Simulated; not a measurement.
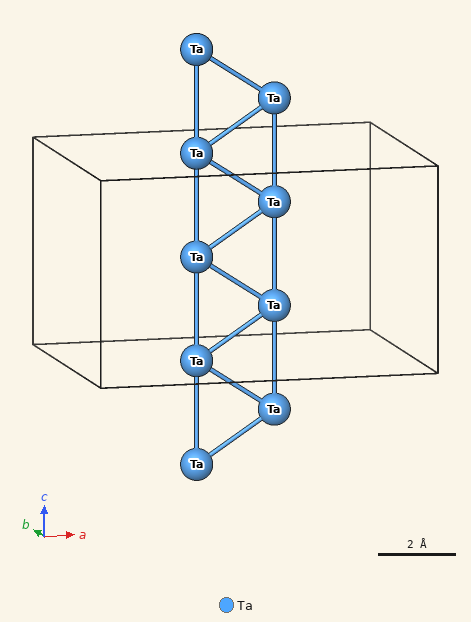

Figure 1. The structure (ball-and-stick view of the 2 repeat of the cell, with the vacuum cut short, seen slightly off an axis; bonded neighbours outside the cell are drawn too).

**Single-point calculation, with input and output: Ta**

- system: Ta (2 atoms in the cell)
- method: DFT, PBE, plane waves, PAW, spin-polarised

The structure derives from an entry of the Crystallography Open Database.

## The input
```yaml
crystal:
  lattice:
    - [10.2, 0.0, 0.0]
    - [0.0, 9.3, 0.0]
    - [0.0, 0.0, 2.7467071917]
  atoms:
    - { symbol: Ta, position: [0.3972440169, 0.5, 0.0], spin: 1.5 }
    - { symbol: Ta, position: [0.6027559831, 0.5, 0.5], spin: 1.5 }
basis:
  ecutwfc: "300 eV"
kpoints:
  mp_grid: { grid: [1, 1, 14] }
hamiltonian:
  xc: pbe
scf:
  occupations: { method: gaussian, width: 0.05 }
output:
  forces: true
  eigenvalues: true
  stress: true
magnetization:
  spin_polarized: true
accuracy: high
```

Command:
```bash
dft run input.yaml --threads 2 --pin off --max-ram 5120MiB --backend cpu --events-out ev --progress --plain --runs-dir out
```

## The program's output
```
Warning: basis.ecutwfc = 300 eV is below the records' recommended 420 eV, and the density's cutoff is lower with it unless basis.ecutrho_ratio is high enough to keep the records' density cutoff: compare with a run at a higher cutoff
Engine: dft, x86_64-unknown-linux-gnu
Pseudopotentials: kind: paw
Pseudopotential: Ta, paw, valence charge 13, recommended cutoff 420 eV (normal), Ta.paw
Functional definition: PBE
  parameter kappa = 0.804
  parameter beta = 0.06672455060314922
  exchange = pbe_x(kappa = kappa, mu = beta*pi^2/3)
  correlation = pbe_c(beta = beta)
Crystal: 2 atoms, lattice volume = 260.553 Å³
Basis set: ecut = 300 eV, 3057 PW (Γ), exchange–correlation on 144×128×36 points (8 copies of the dense FFT grid, shifted against one another)
Bands: 19, of which v1, the nominal top of the filled ones, is band 13 counted from 1 (12 counted from 0)
Symmetry: 8 space group operations
Space group: Pmma (ITA 51), of the structure as read, at distance tolerance 6.4e-5 Å
Magnetic group: BNS 51.289 (UNI 387), of the structure as read, at distance tolerance 6.4e-5 Å
k-points: 8 of 14
Non-local potential: Ta, projectors of the file, l = 0: 3, l = 1: 2, l = 2: 2, l = 3: 1
PAW form: soft (Blöchl's): semilocal exchange-correlation on the pseudo side does not see the compensation charge
PAW one-centre angular grid: Ta, 590 points (default); XC on 64 Gauss nodes
Initial density: superposition of atomic densities (neutral atoms: chi_scale 0, normalization atom)
Starting moments: Σ|m| = 3 μB on 2 of 2 sites
Initial wavefunctions: pseudopotential atomic-orbital guess
Functional: x = pbe(κ = 0.804, μ = 0.2195149727645171), c = pbe(β = 0.06672455060314922)
SCF iter   1: F=—  HF=-19859.675993 eV  |F-HF|=—  |Δ(HF+E_count)|=         —  Δρ=2.57e-2 (↑2.00e-2 ↓2.57e-2)  dr2=9.13e0  dr2_m=6.75e-1  M=0.218 μB ∫|m|=0.247 μB  β_m=0.30  ethr=3.10e-3  ⟨swp⟩=7.2  Hψ=1571  notcnv=0
Mixer restart at iter 1: flushing history
preconditioner: auto → Resta (q_TF=auto, 1.858 Å⁻¹)  ε∞=3.7  [insulator: Δε(μ)=0.225 eV  Ē_g=4.463 eV  σ=0.050 eV  W_gap=0.74  n_scr=26 (ndim 8)  ℏωp=7.3 eV  f_vac=0.635  D(μ)=2.57/eV (n_scr^D=10)  ε∞_Penn≈3.7  vacuum switching on, ρ_ref=1.4e-3 e/Å³]
spin=Collinear: Resta preconditioning applied to the charge; magnetization (m = ρ↑ − ρ↓) channel mixes plain (no charge-response kernel on spin).
SCF iter   2: F=—  HF=-19858.527930 eV  |F-HF|=—  |Δ(HF+E_count)|=    1.15e0  Δρ=1.66e-2 (↑1.36e-2 ↓1.66e-2)  dr2=2.63e0  dr2_m=3.44e-1  M=0.143 μB ∫|m|=0.167 μB  β_m=0.49  ethr=3.10e-3  ⟨swp⟩=3.0  Hψ=655  notcnv=0  defer=19
SCF iter   3: F=—  HF=-19858.077815 eV  |F-HF|=—  |Δ(HF+E_count)|=   4.50e-1  Δρ=3.69e-3 (↑3.47e-3 ↓3.69e-3)  dr2=8.55e-2  dr2_m=1.97e-2  M=0.142 μB ∫|m|=0.146 μB  β_m=0.66  ethr=3.10e-3  ⟨swp⟩=3.8  Hψ=650  notcnv=0  defer=19
SCF iter   4: F=—  HF=-19858.079102 eV  |F-HF|=—  |Δ(HF+E_count)|=   1.29e-3  Δρ=5.48e-4 (↑5.24e-4 ↓5.48e-4)  dr2=4.81e-3  dr2_m=2.05e-4  M=0.115 μB ∫|m|=0.118 μB  β_m=0.72  ethr=3.29e-4  ⟨swp⟩=2.6  Hψ=635  notcnv=0  defer=21
SCF iter   5: F=—  HF=-19858.082852 eV  |F-HF|=—  |Δ(HF+E_count)|=   3.75e-3  Δρ=2.37e-4 (↑2.14e-4 ↓2.37e-4)  dr2=1.03e-3  dr2_m=2.54e-5  M=0.097 μB ∫|m|=0.099 μB  β_m=0.86  ethr=1.85e-5  ⟨swp⟩=1.9  Hψ=348  notcnv=0  defer=21
SCF iter   6: F=—  HF=-19858.083637 eV  |F-HF|=—  |Δ(HF+E_count)|=   7.84e-4  Δρ=6.44e-5 (↑6.42e-5 ↓6.44e-5)  dr2=3.19e-5  dr2_m=6.07e-6  M=0.076 μB ∫|m|=0.078 μB  β_m=0.93  ethr=3.97e-6  ⟨swp⟩=2.0  Hψ=377  notcnv=0  defer=21
SCF iter   7: F=—  HF=-19858.083661 eV  |F-HF|=—  |Δ(HF+E_count)|=   2.44e-5  Δρ=4.81e-5 (↑4.81e-5 ↓4.23e-5)  dr2=1.61e-6  dr2_m=4.75e-6  M=0.065 μB ∫|m|=0.066 μB  β_m=0.96  ethr=1.23e-7  ⟨swp⟩=2.8  Hψ=497  notcnv=0  defer=21
SCF iter   8: F=—  HF=-19858.083674 eV  |F-HF|=—  |Δ(HF+E_count)|=   1.33e-5  Δρ=3.52e-5 (↑3.49e-5 ↓3.52e-5)  dr2=2.84e-7  dr2_m=2.88e-6  M=0.057 μB ∫|m|=0.059 μB  β_m=0.98  ethr=6.21e-9  ⟨swp⟩=2.9  Hψ=561  notcnv=0  defer=21
SCF iter   9: F=—  HF=-19858.083690 eV  |F-HF|=—  |Δ(HF+E_count)|=   1.54e-5  Δρ=2.17e-5 (↑2.17e-5 ↓2.13e-5)  dr2=1.93e-7  dr2_m=1.07e-6  M=0.044 μB ∫|m|=0.045 μB  β_m=0.99  ethr=1.09e-9  ⟨swp⟩=4.6  Hψ=742  notcnv=0  defer=21
SCF iter  10: F=—  HF=-19858.083699 eV  |F-HF|=—  |Δ(HF+E_count)|=   8.81e-6  Δρ=1.28e-5 (↑1.16e-5 ↓1.28e-5)  dr2=4.34e-8  dr2_m=3.51e-7  M=0.029 μB ∫|m|=0.030 μB  β_m=1.00  ethr=7.41e-10  ⟨swp⟩=4.5  Hψ=746  notcnv=0  defer=21
SCF iter  11: F=—  HF=-19858.083703 eV  |F-HF|=—  |Δ(HF+E_count)|=   4.65e-6  Δρ=6.14e-6 (↑4.94e-6 ↓6.14e-6)  dr2=1.17e-8  dr2_m=7.04e-8  M=0.013 μB ∫|m|=0.013 μB  β_m=1.00  ethr=1.67e-10  ⟨swp⟩=4.0  Hψ=767  notcnv=0  defer=21
SCF iter  12: F=—  HF=-19858.083704 eV  |F-HF|=—  |Δ(HF+E_count)|=   9.95e-7  Δρ=2.14e-6 (↑1.08e-6 ↓2.14e-6)  dr2=1.00e-8  dr2_m=5.07e-9  M=0.003 μB ∫|m|=0.003 μB  β_m=1.00  ethr=4.50e-11  ⟨swp⟩=4.0  Hψ=798  notcnv=0  defer=21
SCF iter  13: F=—  HF=-19858.083704 eV  |F-HF|=—  |Δ(HF+E_count)|=  1.60e-10  Δρ=1.12e-6 (↑9.51e-7 ↓1.12e-6)  dr2=3.16e-9  dr2_m=2.35e-9  M=-0.003 μB ∫|m|=0.003 μB  β_m=0.91  ethr=3.86e-11  ⟨swp⟩=4.0  Hψ=746  notcnv=0  defer=21
SCF iter  14: F=—  HF=-19858.083704 eV  |F-HF|=—  |Δ(HF+E_count)|=   3.54e-8  Δρ=6.37e-7 (↑4.34e-7 ↓6.37e-7)  dr2=4.55e-10  dr2_m=6.46e-10  M=-0.001 μB ∫|m|=0.001 μB  β_m=0.96  ethr=1.22e-11  ⟨swp⟩=3.8  Hψ=698  notcnv=0  defer=21
SCF iter  15: F=—  HF=-19858.083704 eV  |F-HF|=—  |Δ(HF+E_count)|=   1.13e-8  Δρ=1.42e-7 (↑9.14e-8 ↓1.42e-7)  dr2=3.37e-11  dr2_m=2.91e-11  M=-0.000 μB ∫|m|=0.000 μB  β_m=0.98  ethr=1.75e-12  ⟨swp⟩=4.0  Hψ=744  notcnv=0  defer=21
SCF iter  16: F=-19858.083704 eV  HF=-19858.083704 eV  |F-HF|=1.09e-11  |Δ(HF+E_count)|=  5.17e-10  Δρ=2.06e-8 (↑1.44e-8 ↓2.06e-8)  dr2=3.77e-12  dr2_m=1.54e-13  M=-0.000 μB ∫|m|=0.000 μB  ethr=1.00e-12  ⟨swp⟩=8.8  Hψ=1466  notcnv=0
SCF 1 converged in 16 iterations: F = -19858.083704 eV  dr2 = 3.77e-12
  Residual-converged pass: ⟨swp⟩=4.9  Hψ=942  notcnv=0  max |occ|·‖R‖ = 7.0e-9 eV (tolerance 1.0e-8 eV)  dr2=3.77e-12  dr2_m=1.61e-13  dr2_onsite=6.08e-14  max |Δocc| = 8.5e-13
  greatest PAW one-centre occupation: 0.999 electrons in one spin orbital (limit 2), on the Ta atom at site 1 (counted from 0), in its partial waves of l = 0
```

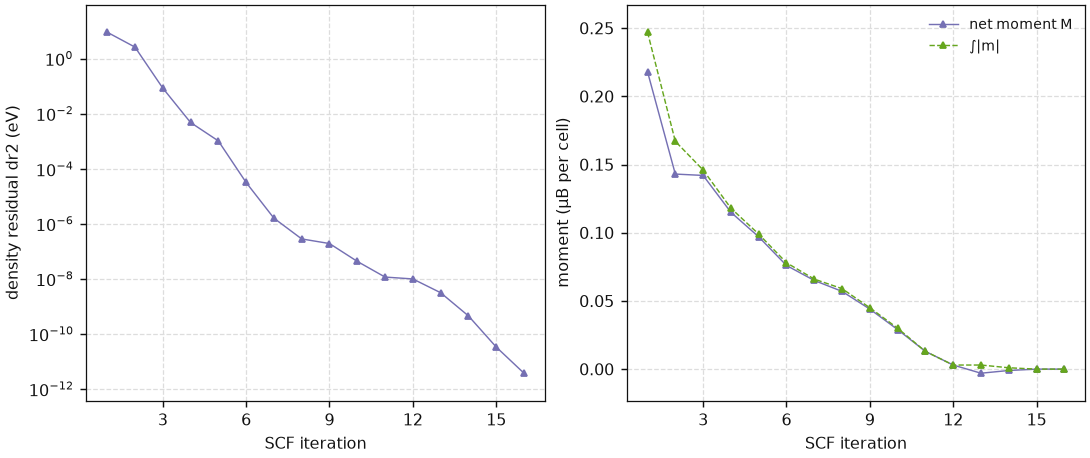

Figure 2. Convergence of the self-consistent field: density residual dr2 and magnetic moment against the SCF iteration. The residual falls at every step. The net moment goes from 0.2 to 0.0 μB per cell, and ∫|m| falls to zero.

```
WARN: the starting moments were not kept: the SCF closed with an absolute magnetisation of 1.3e-6 μB, where they sum to 3 μB in size (2 sites). That is at most 0.1 of that sum. Measured as dr2_m measures the in/out step, that magnetisation stands 1.0e-13 eV from none, at or under the dr2_threshold of 2.6e-11 eV: it is no larger than a step whose dr2_m would equal this threshold. The system may hold no moment; this SCF shows only that its start led to no more than that. To try another start: raise the starting moments (crystal.atoms[].spin, magnetization.per_species, magnetization.initial_magnetization, or on a non-collinear deck that types none of these the spinor_matrix: blocks that start its atoms; where the total moment is fixed, keep their sum and leave initial_magnetization as it is; typed ones take the place of any that the run laid by itself, positive ones on a crystal's lanthanoids without a Hubbard term where scf.initial_density.shell_occupations: [] is typed) or, if the notice of its spin-set hold's release reads "site moments contracting" or "site moments show no strong build", lengthen the hold (scf.mixing.spin_hold: { on: { confirm: 4 } }). Each may lead to a state that holds a moment. A second SCF, from the converged charge density, with the starting moments and any scf.initial_density.shell_occupations laid on it anew, would have followed, and was not run: the deck does not ask for one (magnetization.retry_lost_moments is false, the default). To let it run, set magnetization.retry_lost_moments: true and run the deck again, where that key's refused combinations let it; where memory then withholds it, that run's warning says so.
SCF converged after 16 iterations
Magnetization: -0.0000 μB (13.0000 up, 13.0000 down)
Absolute magnetization: 0.0000 μB (∫|ρ↑−ρ↓|, with the PAW one-centre terms)
Spin contamination: 0.0000 ħ² per cell (⟨S²⟩ above its minimum at these occupations)
Per-site moments (μB) at R_I (Å): [(1.3545844908829094e-8, 1.0337423660143166), (1.3545844902671752e-8, 1.0337423660143166)]
Free energy (F): -19858.083704 eV
Harris-Foulkes:  -19858.083704 eV  (|F-HF|=1.09e-11)
Internal energy: -19858.078959 eV  (E = F + TS)
E sigma→0 (E₀):  -19858.081332 eV
Entropy (-TS):   -0.004745 eV (-2.373 meV/atom)
Fermi energy:    -0.733008 eV
--- Per-component energies (eV) ---
  E_band       = -718.677268
  E_kinetic    = 726.649968
  E_local      = -6384.609491  (includes V_loc(G=0)·N_el)
  E_nonlocal   = 33.698488
  E_hartree    = 2765.345904
  E_xc         = -430.935411
  E_vxc        = -399.995669  (∫ρ·V_xc dr)
  E_paw        = -16793.180396  (= ΣΔE_a)
  E_vpaw       = -225.113855  (= ΣTr[D̂ρ^β])
  E_aug_tail   = 0.001615  (compensation charges beyond the density's cutoff)
  E_ewald      = 224.950363
  E_smearing   = -0.004745  (= −TS)
  E_closure    = -0.000000  (closes the sum)
  Σ components = -19858.083704   (vs F -19858.083704, Δ=0.00e0)
--- Forces (eV/Å), atoms counted from 1 ---
  atom   1  Ta    -0.01053818     0.00000000     0.00000000
  atom   2  Ta     0.01053818     0.00000000     0.00000000
  max |Σ_I F_I| component: 1.73e-18 eV/Å
--- Stress (GPa, compression-positive) ---
        0.142969       0.000000       0.000000
        0.000000      -0.051336       0.000000
        0.000000       0.000000       0.014427
  P = ⅓ Tr σ = 0.0354 GPa (0.354 kbar)
--- Band table (eV; the first three rows and the last of 16) ---
  k-point 0 ↑: bands = ["-68.5661", "-68.3337", "-35.8593", "-35.2159", "-34.9252", "-34.6274", "-34.3171", "-34.1182", "-5.6377", "-4.7742", "-2.1800", "-1.6892", "-1.1660", "-0.1448", "0.4221", "0.4647", "0.5737", "0.8435", "1.7594"]
  k-point 1 ↑: bands = ["-68.5592", "-68.3325", "-35.8465", "-35.2061", "-34.9225", "-34.7294", "-34.2809", "-34.1739", "-5.4238", "-4.5102", "-2.1497", "-1.5939", "-1.3129", "-0.0245", "0.2953", "0.3300", "0.4447", "1.2395", "1.6035"]
  k-point 2 ↑: bands = ["-68.5393", "-68.3293", "-35.8135", "-35.1782", "-34.9517", "-34.9154", "-34.3219", "-34.2431", "-4.8249", "-3.7499", "-2.0841", "-1.7367", "-1.3243", "-0.1111", "0.2976", "0.3354", "0.3758", "1.0961", "1.7581"]
  k-point 7 ↓: bands = ["-68.3667", "-68.3667", "-35.8929", "-35.8929", "-34.9428", "-34.9428", "-34.5808", "-34.5808", "-3.1757", "-3.1757", "-2.5391", "-2.5391", "0.6122", "0.6122", "1.4370", "1.4370", "1.7548", "1.7548", "4.2699"]
```

## Summary

| quantity | value |
| --- | --- |
| outcome | converged |
| electrons treated | 26 |
| free energy | −19858.0837 eV |
| Fermi energy | −0.733 eV |
| gap on the k-point mesh | none (metallic) |
| net moment of the cell | 0.00 μB |
| integrated absolute moment | 0.00 μB |
| largest force (length of the vector) | 0.011 eV/Å |
| hardware | 2 threads of AMD EPYC (Zen 3), 192 GiB of memory available, shared host |
| wall time | 4.4 s (CPU time 8.4 s) |
| peak memory | 0.44 GiB |

## Remarks

Settings chosen away from the usual ones: accuracy set to high; basis.ecutwfc set to 300 eV (from 420). These settings are looser than, or depart from, a standard set-up, so the numbers are not reference values for this system. Warnings of the run: the cutoff is below the recommended one; some starting moments were not kept. Spin–orbit coupling is left out, which matters for Ta.
